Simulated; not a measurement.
**SrTiO₃: single-point calculation**

- system: SrTiO₃ (Pm-3m, 5 atoms in the cell)
- method: DFT, HSE06, PAW, plane waves, scalar-relativistic, no spin polarisation (unnamed code)

The structure derives from an entry of the Crystallography Open Database. It belongs to a series of runs on one base structure; here: no spin polarisation.

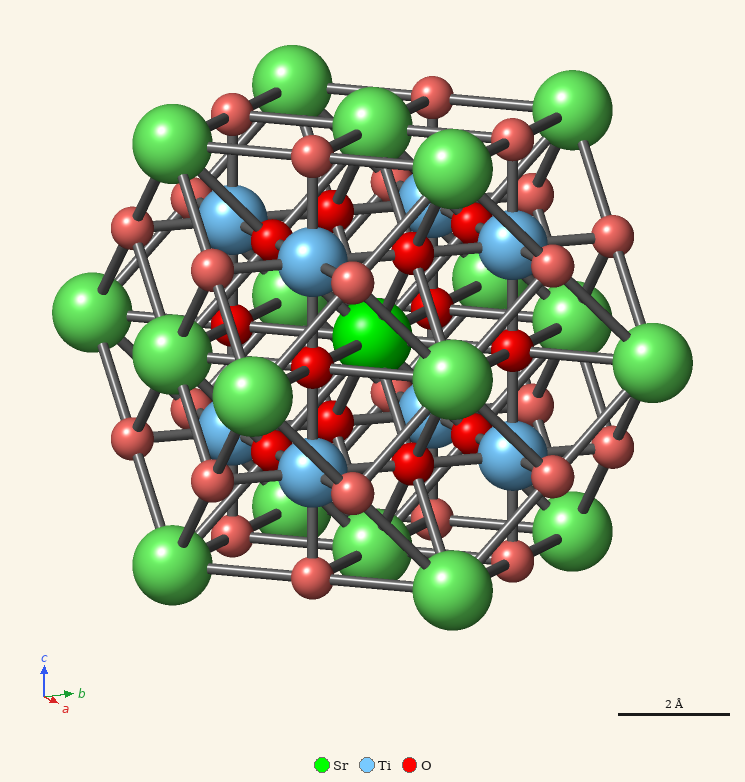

Figure 1. The structure as given in the input (ball-and-stick view of the cell of the calculation, seen slightly off an axis; neighbours outside the cell are drawn fainter). An atom can appear more than once, as a periodic image.

Input
```yaml
crystal:
  lattice:
    - [3.90528, 0.0, 0.0]
    - [0.0, 3.90528, 0.0]
    - [0.0, 0.0, 3.90528]
  atoms:
    - { symbol: Sr, position: [0.5, 0.5, 0.5] }
    - { symbol: Ti, position: [0.0, 0.0, 0.0] }
    - { symbol: O, position: [0.5, 0.0, 0.0] }
    - { symbol: O, position: [0.0, 0.5, 0.0] }
    - { symbol: O, position: [0.0, 0.0, 0.5] }
hamiltonian:
  xc: hse06
  pseudopotentials: { kind: paw }
basis:
  ecutwfc: 420
kpoints:
  mp_grid: { grid: [3, 3, 3] }
scf:
  occupations: { method: fermi_dirac, width: 0.05 }
  lower_state_search: "off"
output:
  forces: true
  stress: true
```

Machine: 4 threads of Intel Xeon @ 2.70GHz, 189 GiB of memory available, shared host.

Command:
```bash
dft run input.yaml --threads 4 --pin off --max-ram 10240MiB --backend cpu --events-out ev --progress --plain --runs-dir out
```

The program's output
```
Warning: output.stress: scf.convergence.dr2_threshold = 1e-7 eV (the SCF's general default) is looser than the 5e-10 eV advised for a printed stress (1e-10 eV for each atom of the cell: 5). What an SCF threshold leaves in a stress goes as its square root, and in the free energy as the threshold itself, and one threshold admits the most on a small cell: of the crystals measured, under no hybrid functional and no lock of the moments, on runs that ended without the residual-converged pass, on stresses that held no estimate of that error, the worst erred by over 100 MPa in a component at 1e-7 eV an atom and by under 5 at 1e-10. Set scf.convergence.dr2_threshold to 5e-10 eV or tighter. The threshold is an SCF's pass mark: one that does not reach it within its budget of iterations ends unconverged, or closes short of it on a stop that the run arms, and scf.convergence.dr2_threshold's page says what that costs each kind of run
Warning: output.stress: scf.exx.energy_threshold = 1e-6 eV is looser than the 5e-8 eV advised for a stress under a hybrid functional (1e-8 eV for each atom of the cell: 5). Every SCF of the exchange loop can meet its threshold on dr2 while the loop round them stops early: no threshold on dr2 bounds what that leaves in the stress. Set scf.exx.energy_threshold to 5e-8 eV or tighter. The threshold is the loop's pass mark: a loop that does not reach it within its budget of cycles ends unconverged, and scf.exx.energy_threshold's page has the law
exact exchange: scf.exx.singularity resolves to wigner_seitz, which cuts the screened interaction at the faces of the exchange supercell's Wigner-Seitz cell, so that each pair interacts once, at the shortest of its separations (the periodic images that this leaves out come, for a point-like exchange hole, to about [...]
Engine: dft, x86_64-unknown-linux-gnu
Pseudopotentials: kind: paw
Pseudopotential: Sr, paw, valence charge 10, recommended cutoff 420 eV (normal), Sr.paw
Pseudopotential: Ti, paw, valence charge 12, recommended cutoff 420 eV (normal), Ti.paw
Pseudopotential: O, paw, valence charge 6, recommended cutoff 420 eV (normal), O.paw
Functional definition: HSE06
  parameter a = 0.25
  parameter omega = 0.11/bohr
  exchange = pbe_x - a*pbe_x_sr(omega) + a*exact_x_sr(omega)
  correlation = pbe_c
Crystal: 5 atoms, lattice volume = 59.560 Å³
Basis set: ecut = 420 eV, 1189 PW (Γ), exchange–correlation on 54×54×54 points (8 copies of the dense FFT grid, shifted against one another)
Bands: 25, of which v1, the nominal top of the filled ones, is band 20 counted from 1 (19 counted from 0)
Symmetry: 48 space group operations
Space group: Pm-3m (ITA 221), of the structure as read, at distance tolerance 3.9e-5 Å
k-points: 4 of 27
Non-local potential: Sr, projectors of the file, l = 0: 3, l = 1: 2, l = 2: 2
Non-local potential: Ti, projectors of the file, l = 0: 3, l = 1: 2, l = 2: 3, l = 3: 1
Non-local potential: O, projectors of the file, l = 0: 2, l = 1: 2, l = 2: 1
PAW form: soft (Blöchl's): semilocal exchange-correlation on the pseudo side does not see the compensation charge
PAW frozen core: Sr, regenerated for the run's functional, and the local potential with it (the file was generated under x = pbe(κ = 0.804, μ = 0.2195149727645171), c = pbe(β = 0.06672455060314922))
PAW frozen core: Ti, regenerated for the run's functional, and the local potential with it (the file was generated under x = pbe(κ = 0.804, μ = 0.2195149727645171), c = pbe(β = 0.06672455060314922))
PAW frozen core: O, regenerated for the run's functional, and the local potential with it (the file was generated under x = pbe(κ = 0.804, μ = 0.2195149727645171), c = pbe(β = 0.06672455060314922))
PAW one-centre angular grid: Sr, 110 points (default); XC on 64 Gauss nodes
PAW one-centre angular grid: Ti, 590 points (default); XC on 64 Gauss nodes
PAW one-centre angular grid: O, 110 points (default); XC on 96 Gauss nodes
Initial density: superposition of atomic densities (neutral atoms: chi_scale 0, normalization atom), corrected by the library's trained network
Initial wavefunctions: pseudopotential atomic-orbital guess
Functional: x = pbe(κ = 0.804, μ = 0.2195149727645171), c = pbe(β = 0.06672455060314922), warm-up for x = pbe(κ = 0.804, μ = 0.2195149727645171) + 0.25 (exact − pbe) at short range (hse, ω = 0.20786987370883472 Å⁻¹), c = pbe(β = 0.06672455060314922); [...]
SCF iter   1: F=—  HF=-7754.368975 eV  |F-HF|=—  |Δ(HF+E_count)|=         —  Δρ=3.37e-3  dr2=7.50e-3  ethr=1.77e-3  ⟨swp⟩=7.5  Hψ=443  notcnv=0
preconditioner: auto → none  [insulator: Δε(μ)=2.192 eV  Ē_g=12.255 eV  σ=0.050 eV  W_gap=1.00  n_scr=18 (ndim 8)  ℏωp=26.4 eV  f_vac=0.000  D(μ)=0.00/eV (n_scr^D=0)]
SCF iter   2: F=—  HF=-7754.369463 eV  |F-HF|=—  |Δ(HF+E_count)|=   4.88e-4  Δρ=1.21e-3  dr2=1.31e-3  ethr=1.87e-5  ⟨swp⟩=5.0  Hψ=298  notcnv=0  defer=3
SCF iter   3: F=-7754.369113 eV  HF=-7754.369326 eV  |F-HF|=2.13e-4  |Δ(HF+E_count)|=   1.38e-4  Δρ=6.48e-4  dr2=2.69e-4  ethr=3.28e-6  ⟨swp⟩=3.0  Hψ=215  notcnv=0
SCF 1 stopped early in 3 iterations: F = -7754.369113 eV  dr2 = 2.69e-4
  greatest PAW one-centre occupation: 0.999 electrons in one spin orbital (limit 2), on the Ti atom at site 1 (counted from 0), in its partial waves of l = 0
Initial density: handed on by an earlier stage of this run
Initial wavefunctions: those handed on with the density
Functional: x = pbe(κ = 0.804, μ = 0.2195149727645171) + 0.25 (exact − pbe) at short range (hse, ω = 0.20786987370883472 Å⁻¹), c = pbe(β = 0.06672455060314922); HSE06 as pw.x's `hse` composes it (authors' and Libxc's form: `xc: wpbeh`)
Exchange kernel: α = 0.2500, screened, ω = 0.2079 Å⁻¹, Wigner–Seitz truncation, v(0) = 971.4225 eV·Å³, q-mesh 3×3×3, nearest image of the exchange supercell L = 11.72 Å, pair-density grid 20×20×20, without the augmentation charges, whose exchange is taken in its separable form by FFT convolution over the k-point m [...]
Frozen-core exchange: fock
SCF iter   1: F=—  HF=-7756.270193 eV  |F-HF|=—  |Δ(HF+E_count)|=         —  Δρ=2.78e-2  dr2=6.83e-1  ethr=6.73e-6  ⟨swp⟩=9.2  Hψ=475  notcnv=0
preconditioner: auto → none  [insulator: Δε(μ)=4.432 eV  Ē_g=15.180 eV  σ=0.050 eV  W_gap=1.00  n_scr=18 (ndim 8)  ℏωp=26.4 eV  f_vac=0.000  D(μ)=0.00/eV (n_scr^D=0)]
SCF iter   2: F=—  HF=-7756.190796 eV  |F-HF|=—  |Δ(HF+E_count)|=   7.94e-2  Δρ=2.80e-2  dr2=4.93e-1  ethr=6.73e-6  ⟨swp⟩=7.5  Hψ=445  notcnv=0  defer=1
SCF iter   3: F=—  HF=-7756.088640 eV  |F-HF|=—  |Δ(HF+E_count)|=   1.02e-1  Δρ=3.94e-3  dr2=1.13e-2  ethr=6.73e-6  ⟨swp⟩=5.0  Hψ=398  notcnv=0
SCF iter   4: F=—  HF=-7756.112275 eV  |F-HF|=—  |Δ(HF+E_count)|=   2.36e-2  Δρ=2.38e-3  dr2=4.14e-3  ethr=6.73e-6  ⟨swp⟩=3.8  Hψ=283  notcnv=0
iter 5 solved again at ethr=2.87e-7 eV; its pass at ethr=6.73e-6 eV (dr2=1.15e-4 eV) is discarded
SCF iter   5: F=—  HF=-7756.111258 eV  |F-HF|=—  |Δ(HF+E_count)|=   1.02e-3  Δρ=7.49e-4  dr2=1.39e-4  ethr=2.87e-7  ⟨swp⟩=2.5  Hψ=411  notcnv=0
SCF iter   6: F=-7756.111528 eV  HF=-7756.111570 eV  |F-HF|=4.24e-5  |Δ(HF+E_count)|=   3.12e-4  Δρ=3.02e-4  dr2=2.77e-5  ethr=2.81e-7  ⟨swp⟩=3.8  Hψ=253  notcnv=0
SCF 2 stopped early in 6 iterations: F = -7756.111528 eV  dr2 = 2.77e-5
  greatest PAW one-centre occupation: 1.000 electrons in one spin orbital (limit 2), on the Ti atom at site 1 (counted from 0), in its partial waves of l = 0
hybrid outer 1: dexx = +2.795e-2 eV, tail = 1.36e-4 eV
Exchange kernel: α = 0.2500, screened, ω = 0.2079 Å⁻¹, Wigner–Seitz truncation, v(0) = 971.4225 eV·Å³, q-mesh 3×3×3, nearest image of the exchange supercell L = 11.72 Å, pair-density grid 20×20×20, without the augmentation charges, whose exchange is taken in its separable form by FFT convolution over the k-point m [...]
Frozen-core exchange: fock
SCF iter   1: F=—  HF=-7756.110659 eV  |F-HF|=—  |Δ(HF+E_count)|=         —  Δρ=6.42e-5  dr2=9.89e-7  ethr=1.70e-6  ⟨swp⟩=4.5  Hψ=231  notcnv=0
preconditioner: auto → none  [insulator: Δε(μ)=3.616 eV  Ē_g=14.414 eV  σ=0.050 eV  W_gap=1.00  n_scr=18 (ndim 8)  ℏωp=26.4 eV  f_vac=0.001  D(μ)=0.00/eV (n_scr^D=0)]
SCF iter   2: F=—  HF=-7756.110661 eV  |F-HF|=—  |Δ(HF+E_count)|=   2.73e-6  Δρ=4.61e-5  dr2=5.86e-7  ethr=1.88e-9  ⟨swp⟩=4.0  Hψ=315  notcnv=0
SCF iter   3: F=—  HF=-7756.110661 eV  |F-HF|=—  |Δ(HF+E_count)|=   9.40e-8  Δρ=1.61e-5  dr2=6.06e-8  ethr=1.42e-9  ⟨swp⟩=2.2  Hψ=184  notcnv=0  defer=2
SCF iter   4: F=-7756.110661 eV  HF=-7756.110661 eV  |F-HF|=1.26e-9  |Δ(HF+E_count)|=   6.67e-9  Δρ=1.72e-6  dr2=6.43e-9  ethr=1.07e-10  ⟨swp⟩=3.5  Hψ=249  notcnv=0
SCF 3 converged in 4 iterations: F = -7756.110661 eV  dr2 = 6.43e-9
  Residual-converged pass: ⟨swp⟩=3.5  Hψ=239  notcnv=0  max |occ|·‖R‖ = 2.1e-6 eV (tolerance 2.4e-6 eV)  dr2=6.53e-9  dr2_onsite=7.17e-11  max |Δocc| = 1.2e-23
```

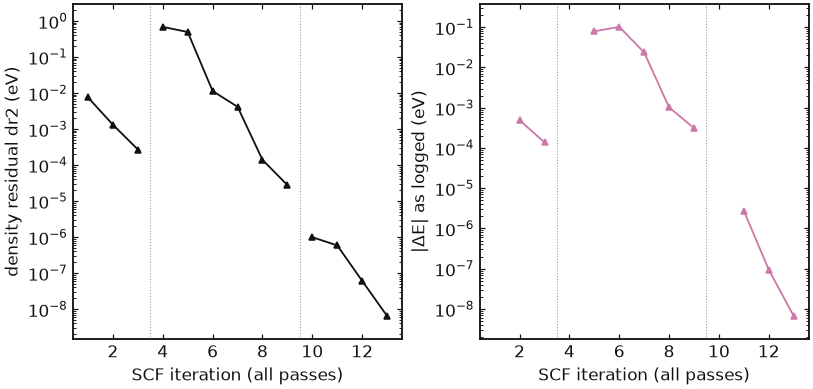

Figure 2. Convergence of the self-consistent field: density residual dr2 and size of the energy change against the SCF iteration. The run starts with a semilocal functional; after that each stretch between dotted lines is one SCF of the hybrid functional between two exact rebuilds of the exchange operator by the outer loop. Early passes are stopped at a loose threshold. The passes take 3, 6 and 4 iterations.

```
hybrid outer 2: dexx = +2.039e-6 eV, tail = 4.44e-8 eV, Δε = 8.04e-3 eV (about 1.78e-4 eV left of the loop's levels)
hybrid SCF converged: 2 outer / 10 inner (+3 warm-up), last move |dexx| = 2.04e-6 eV, tail = 4.44e-8 eV
Stability not checked: this state was not tested for a lower state beside it, because the functional holds exact exchange (a hybrid, or Hartree-Fock), whose exchange loop this test does not read (fock_operator; see scf.lower_state_search)
Free energy (F): -7756.110661 eV
Frozen-core exchange: fock
Harris-Foulkes:  -7756.110661 eV  (|F-HF|=1.26e-9)
Internal energy: -7756.110661 eV  (E = F + TS)
E sigma→0 (E₀):  -7756.110661 eV
Fermi energy:    10.473373 eV
--- Per-component energies (eV) ---
  E_band       = -291.658095
  E_kinetic    = 1050.414127
  E_local      = -2371.238188  (includes V_loc(G=0)·N_el)
  E_nonlocal   = 340.702738
  E_hartree    = 827.111243
  E_xc         = -398.348847
  E_vxc        = -456.285596  (∫ρ·V_xc dr)
  E_exx        = -121.787676  (= α·E_x^exact, valence–valence)
  E_paw        = -4191.252702  (= ΣΔE_a)
  E_vpaw       = -265.906595  (= ΣTr[D̂ρ^β])
  E_aug_tail   = 0.007520  (compensation charges beyond the density's cutoff)
  E_ewald      = -2891.094941
  E_core_change = -0.623933  (= ΣΔE_core)
  E_smearing   = -0.000000  (= −TS)
  E_closure    = -0.000003  (closes the sum)
  Σ components = -7756.110661   (vs F -7756.110661, Δ=-9.09e-13)
--- Forces (eV/Å), atoms counted from 1 ---
  atom   1  Sr     0.00000000     0.00000000     0.00000000
  atom   2  Ti    -0.00000000     0.00000000    -0.00000000
  atom   3  O     -0.00000000    -0.00000000     0.00000000
  atom   4  O      0.00000000     0.00000000    -0.00000000
  atom   5  O      0.00000000     0.00000000     0.00000000
  max |Σ_I F_I| component: 5.37e-30 eV/Å
--- Stress (GPa, compression-positive) ---
       -1.302778       0.000000      -0.000000
       -0.000000      -1.302778       0.000000
       -0.000000       0.000000      -1.302778
  P = ⅓ Tr σ = -1.3028 GPa (-13.028 kbar)
--- Band table (eV) ---
  k-point 0: bands = ["-51.8460", "-26.4526", "-26.4526", "-26.4526", "-25.5849", "-10.1211", "-9.0715", "-9.0715", "-6.3369", "-6.3369", "-6.3369", "5.8310", "5.8310", "5.8310", "7.7171", "7.7171", "7.7171", "8.5978", "8.5978", "8.5978", "12.2540", "12.2540"]
  k-point 1: bands = ["-51.8451", "-26.5171", "-26.4488", "-26.4488", "-25.5534", "-10.1739", "-9.0407", "-8.8524", "-6.2925", "-6.2925", "-5.9385", "4.6315", "5.8230", "5.8230", "6.7217", "6.7765", "6.7765", "7.0925", "8.2512", "8.2512", "12.3884", "13.8832"]
  k-point 2: bands = ["-51.8442", "-26.5082", "-26.5029", "-26.4451", "-25.5425", "-9.7931", "-9.0478", "-8.9077", "-6.2425", "-6.1233", "-6.0176", "4.3588", "4.8135", "4.8231", "5.8593", "6.2978", "7.0689", "7.3736", "7.4466", "8.5002", "13.8649", "13.9701"]
  k-point 3: bands = ["-51.8433", "-26.5012", "-26.4988", "-26.4988", "-25.5304", "-9.3180", "-8.8463", "-8.8463", "-6.4288", "-6.4288", "-6.1277", "4.3369", "4.8527", "4.8527", "5.0561", "5.2973", "5.2973", "8.3301", "8.3301", "8.6384", "14.5369", "14.5814"]
  guard bands above this table: 3 of the run's 25 bands. The solve was not asked for them (output.publish_guard_bands: true or output.eigenvalues: true publishes all)
```

Results in brief

- outcome: converged
- space group (tolerance 0.01 Å): Pm-3m (221)
- electrons treated: 40
- free energy: −7756.1107 eV
- Fermi energy: 10.473 eV
- gap on the k-point mesh: 3.62 eV
- pressure: −1.30 GPa
- largest force (length of the vector): under 0.001 eV/Å
- wall time: 6.2 s (CPU time 15 s)
- peak memory: 0.64 GiB

The program warns: the exchange loop's threshold is looser than advised for the stress; the SCF threshold is looser than advised for the printed stress.
